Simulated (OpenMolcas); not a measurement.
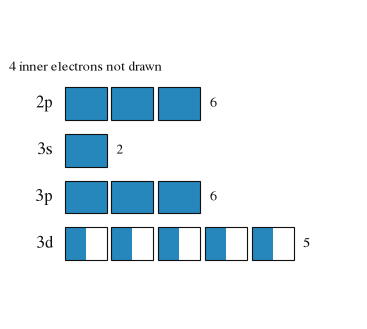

The outer shells of the leading configuration of the lowest level: a box for each of the 2l + 1 orbitals, shaded by the share of the shell that is filled, with the electron count at the right.

**Multiconfigurational calculation, with input and output: Co⁴⁺**

- system: Co⁴⁺, among 6 point charges of −0.65 e at 2.02 Å, octahedron (Oh), whose field is part of the energies.
- method: state-averaged SS-CASPT2, IPEA shift 0.25, imaginary shift 0.1 hartree, closed shells 3s 3p correlated, active space 5 electrons in the shell 3d, basis ANO-RCC-VDZP, DKH2 scalar Hamiltonian, spin-orbit coupling by RASSI with atomic mean-field integrals (OpenMolcas)

## The input
```
&GATEWAY
Coord
1

Co 0.0 0.0 0.0
Basis=ANO-RCC-VDZP
Group=XYZ
NoMove
AngMom=0.0 0.0 0.0
AMFI
XField
3 Angstrom 0
2.020000 0.000000 0.000000 -0.650000
0.000000 2.020000 0.000000 -0.650000
0.000000 0.000000 2.020000 -0.650000
&SEWARD
&RASSCF
FileOrb=start.orb
Symmetry=1
Spin=6
nActEl=5 0 0
Inactive=3 6
Ras2=5 0
CIRoot=1 1 1
SDav=1
CIMx=300
Iter=120 100
PrWF=0.3
OrbListing=Nothing
MaxOrb=0
>>> COPY $Project.JobIph JOB001
&RASSCF
FileOrb=start.orb
Symmetry=1
Spin=4
nActEl=5 0 0
Inactive=3 6
Ras2=5 0
CIRoot=24 24 1
SDav=24
CIMx=300
Iter=120 100
PrWF=0.3
OrbListing=Nothing
MaxOrb=0
>>> COPY $Project.JobIph JOB002
&RASSCF
FileOrb=start.orb
Symmetry=1
Spin=2
nActEl=5 0 0
Inactive=3 6
Ras2=5 0
CIRoot=75 75 1
SDav=75
CIMx=300
Iter=120 100
PrWF=0.3
OrbListing=Nothing
MaxOrb=0
>>> COPY $Project.JobIph JOB003
&RASSI
NrOfJobIphs=3 1 24 75
1
1 2 3 4 5 6 7 8 9 10 11 12 13 14 15 16 17 18 19 20 21 22 23 24
1 2 3 4 5 6 7 8 9 10 11 12 13 14 15 16 17 18 19 20 21 22 23 24 25 26 27
28 29 30 31 32 33 34 35 36 37 38 39 40 41 42 43 44 45 46 47 48 49 50 51
52 53 54 55 56 57 58 59 60 61 62 63 64 65 66 67 68 69 70 71 72 73 74 75
IphNames
JOB001
JOB002
JOB003
EJob
SpinOrbit
DIPRint=1.0
SOCoupling=1000.0
Subsets=2
Property=9
'ANGMOM' 1 'ANGMOM' 2 'ANGMOM' 3 'MLTPL  1' 1 'MLTPL  1' 2 'MLTPL  1' 3
'AMFI' 1 'AMFI' 2 'AMFI' 3
SOProperty=3
'ANGMOM' 1 'ANGMOM' 2 'ANGMOM' 3
>>> COPY JOB001 $Project.JobIph
&CASPT2
Multistate=1 1
Frozen=2 3
IPEA=0.25
Imaginary=0.1
MaxIter=60
WThr=0.0 0.3 0.05
PrWF=0.5
NoMix
>>> COPY JOB002 $Project.JobIph
&CASPT2
Multistate=24 1 2 3 4 5 6 7 8 9 10 11 12 13 14 15 16 17 18 19 20 21 22
23 24
NoMult
Frozen=2 3
IPEA=0.25
Imaginary=0.1
MaxIter=60
WThr=0.0 0.3 0.05
PrWF=0.5
NoMix
>>> COPY JOB003 $Project.JobIph
&CASPT2
Multistate=75 1 2 3 4 5 6 7 8 9 10 11 12 13 14 15 16 17 18 19 20 21 22
23 24 25 26 27 28 29 30 31 32 33 34 35 36 37 38 39 40 41 42 43 44 45 46
47 48 49 50 51 52 53 54 55 56 57 58 59 60 61 62 63 64 65 66 67 68 69 70
71 72 73 74 75
NoMult
Frozen=2 3
IPEA=0.25
Imaginary=0.1
MaxIter=60
WThr=0.0 0.3 0.05
PrWF=0.5
NoMix
```

The file start.orb holds starting orbitals from an earlier step. A driver script formed the levels outside the program, from RASSI's spin-orbit matrix and the CASPT2 energies (for multi-state variants, the effective Hamiltonian), averaged over the components of each term or state. The log and the time are those of the CASPT2 step.

Run as:
```bash
OMP_NUM_THREADS=1 MOLCAS_MEM=1689 MOLCAS_PROJECT=a pymolcas a.inp > a.log  # once for each step of the input, in one work folder
```

## Output (extracts)
```
--- CASPT2 ---
Orbital specifications:
      -----------------------

      Symmetry species                           1   2
                                                ag  au
      Frozen orbitals                            2   3
      Inactive orbitals                          1   3
      Active orbitals                            5   0
      Secondary orbitals                         7  13
      Deleted orbitals                           0   0
      Number of basis functions                 15  19
Type of calculation                        SS-CASPT2
      Fock operator                              state-specific
      IPEA shift                                 0.25
      Real shift                                 0.00
      Imaginary shift                            0.10
      The input orbitals will be transformed to quasi-canonical
Reference energy:       -1392.1206765728
      E2 (Non-variational):      -0.2476353150
      Shift correction:          -0.0000449720
      E2 (Variational):          -0.2476802870
      Total energy:           -1392.3683568598
      Residual norm:              0.0000004408
      Reference weight:           0.96922
      Contributions to the CASPT2 correlation energy
      Active & Virtual Only:         -0.0449141369
      One Inactive Excited:          -0.1308588219
      Two Inactive Excited:          -0.0718623563
::    CASPT2 Root  1     Total energy:  -1392.36835686
--- CASPT2 ---
Orbital specifications:
      -----------------------

      Symmetry species                           1   2
                                                ag  au
      Frozen orbitals                            2   3
      Inactive orbitals                          1   3
      Active orbitals                            5   0
      Secondary orbitals                         7  13
      Deleted orbitals                           0   0
      Number of basis functions                 15  19
Type of calculation                        SS-CASPT2
      Fock operator                              state-specific
      IPEA shift                                 0.25
      Real shift                                 0.00
      Imaginary shift                            0.10
      The input orbitals will be transformed to quasi-canonical
Reference energy:       -1391.9284617820
      E2 (Non-variational):      -0.2577016329
      Shift correction:          -0.0000504512
      E2 (Variational):          -0.2577520840
      Total energy:           -1392.1862138660
      Residual norm:              0.0000001900
      Reference weight:           0.96728
      Contributions to the CASPT2 correlation energy
      Active & Virtual Only:         -0.0473059717
      One Inactive Excited:          -0.1397231525
      Two Inactive Excited:          -0.0706725086
Reference energy:       -1391.9284617820
      E2 (Non-variational):      -0.2576109397
      Shift correction:          -0.0000504130
      E2 (Variational):          -0.2576613526
      Total energy:           -1392.1861231346
      Residual norm:              0.0000001924
      Reference weight:           0.96731
      Contributions to the CASPT2 correlation energy
      Active & Virtual Only:         -0.0472850584
      One Inactive Excited:          -0.1396786109
      Two Inactive Excited:          -0.0706472704
::    CASPT2 Root  1     Total energy:  -1392.18621387
::    CASPT2 Root  2     Total energy:  -1392.18612313
::    CASPT2 Root  3     Total energy:  -1392.18621981
::    CASPT2 Root  4     Total energy:  -1392.18582640
::    CASPT2 Root  5     Total energy:  -1392.18594549
::    CASPT2 Root  6     Total energy:  -1392.18584064
::    CASPT2 Root  7     Total energy:  -1392.18573776
::    CASPT2 Root  8     Total energy:  -1392.18577347
::    CASPT2 Root  9     Total energy:  -1392.18535481
::    CASPT2 Root 10     Total energy:  -1392.16865720
::    CASPT2 Root 11     Total energy:  -1392.16867660
::    CASPT2 Root 12     Total energy:  -1392.16868914
::    CASPT2 Root 13     Total energy:  -1392.15018724
::    CASPT2 Root 14     Total energy:  -1392.15020631
::    CASPT2 Root 15     Total energy:  -1392.15018104
::    CASPT2 Root 16     Total energy:  -1392.15000711
::    CASPT2 Root 17     Total energy:  -1392.14986876
::    CASPT2 Root 18     Total energy:  -1392.07117967
::    CASPT2 Root 19     Total energy:  -1392.07126549
::    CASPT2 Root 20     Total energy:  -1392.07134251
::    CASPT2 Root 21     Total energy:  -1392.07108172
::    CASPT2 Root 22     Total energy:  -1392.07102609
::    CASPT2 Root 23     Total energy:  -1392.07095738
::    CASPT2 Root 24     Total energy:  -1392.07064550
--- CASPT2 ---
Orbital specifications:
      -----------------------

      Symmetry species                           1   2
                                                ag  au
      Frozen orbitals                            2   3
      Inactive orbitals                          1   3
      Active orbitals                            5   0
      Secondary orbitals                         7  13
      Deleted orbitals                           0   0
      Number of basis functions                 15  19
Type of calculation                        SS-CASPT2
      Fock operator                              state-specific
      IPEA shift                                 0.25
      Real shift                                 0.00
      Imaginary shift                            0.10
      The input orbitals will be transformed to quasi-canonical
Reference energy:       -1391.8468212271
      E2 (Non-variational):      -0.2548875232
      Shift correction:          -0.0000483124
      E2 (Variational):          -0.2549358355
      Total energy:           -1392.1017570626
      Residual norm:              0.0000000866
      Reference weight:           0.96804
      Contributions to the CASPT2 correlation energy
      Active & Virtual Only:         -0.0441873876
      One Inactive Excited:          -0.1478318675
      Two Inactive Excited:          -0.0628682681
Reference energy:       -1391.8468212271
      E2 (Non-variational):      -0.2548636438
      Shift correction:          -0.0000482985
      E2 (Variational):          -0.2549119423
      Total energy:           -1392.1017331694
      Residual norm:              0.0000000869
      Reference weight:           0.96804
      Contributions to the CASPT2 correlation energy
      Active & Virtual Only:         -0.0441819426
      One Inactive Excited:          -0.1478196168
      Two Inactive Excited:          -0.0628620845
::    CASPT2 Root  1     Total energy:  -1392.10175706
::    CASPT2 Root  2     Total energy:  -1392.10173317
::    CASPT2 Root  3     Total energy:  -1392.10171968
::    CASPT2 Root  4     Total energy:  -1392.10172457
::    CASPT2 Root  5     Total energy:  -1392.10225909
::    CASPT2 Root  6     Total energy:  -1392.10202739
::    CASPT2 Root  7     Total energy:  -1392.10207477
::    CASPT2 Root  8     Total energy:  -1392.10168851
::    CASPT2 Root  9     Total energy:  -1392.10176915
::    CASPT2 Root 10     Total energy:  -1392.10191307
::    CASPT2 Root 11     Total energy:  -1392.10201757
::    CASPT2 Root 12     Total energy:  -1392.10203045
::    CASPT2 Root 13     Total energy:  -1392.10152096
::    CASPT2 Root 14     Total energy:  -1392.08557638
::    CASPT2 Root 15     Total energy:  -1392.08565592
::    CASPT2 Root 16     Total energy:  -1392.08560000
::    CASPT2 Root 17     Total energy:  -1392.08652432
::    CASPT2 Root 18     Total energy:  -1392.08644383
::    CASPT2 Root 19     Total energy:  -1392.07852665
::    CASPT2 Root 20     Total energy:  -1392.07869645
::    CASPT2 Root 21     Total energy:  -1392.07869771
::    CASPT2 Root 22     Total energy:  -1392.07874566
::    CASPT2 Root 23     Total energy:  -1392.07648071
::    CASPT2 Root 24     Total energy:  -1392.07645540
::    CASPT2 Root 25     Total energy:  -1392.07652953
::    CASPT2 Root 26     Total energy:  -1392.05064885
::    CASPT2 Root 27     Total energy:  -1392.05059688
::    CASPT2 Root 28     Total energy:  -1392.05064180
::    CASPT2 Root 29     Total energy:  -1392.05024078
::    CASPT2 Root 30     Total energy:  -1392.05020545
```

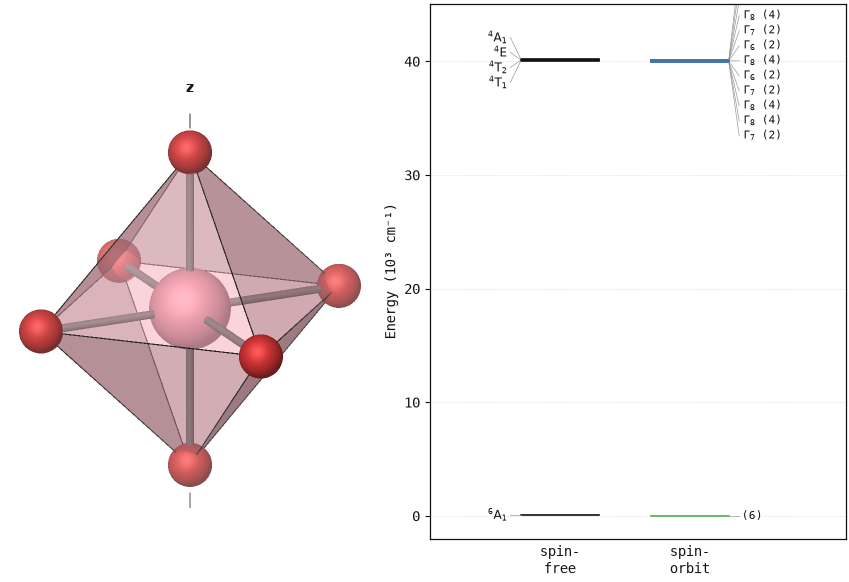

Co⁴⁺ (3d⁵) among 6 point charges of −0.65 e at 2.02 Å, arranged as: octahedron (Oh), with its levels. Labels give the representation in O, Td, D4 or D3 as the site allows (double group for half-integer spin) where it could be assigned and, in brackets, the degeneracy; spin-free states, where drawn, share the zero of the spin-orbit levels. The ground level is 6-fold degenerate, 100 % from states of spin multiplicity 6. The next level lies at 39,900 cm⁻¹ (Γ₇). The lowest spin-free state is ⁶A₁, from the free-ion S term.

## Results in brief

- outcome: converged
- energy of the lowest spin-free term: −1392.36836 hartree
- energy of the lowest spin-orbit level: −1392.36861 hartree
- CASPT2 correlation energy: −0.2477 hartree
- largest spread among components of a term: 98.5 cm⁻¹
- lowest reference weight: 0.960
- hardware: 1 thread of Arm Neoverse V1, 24 GiB of memory available, shared host
- wall time: 6.7 s

## Notes

The components of ²T1, which symmetry makes degenerate, are split by 98 cm⁻¹ in CASPT2, and those of 2 more by over 50 cm⁻¹. This is an artefact; the levels of such states rest on averages and are uncertain by about as much. To bear in mind: point charges lack covalency, field too small at true ligand charges; small active space favours high spin, ground spin may be wrong.
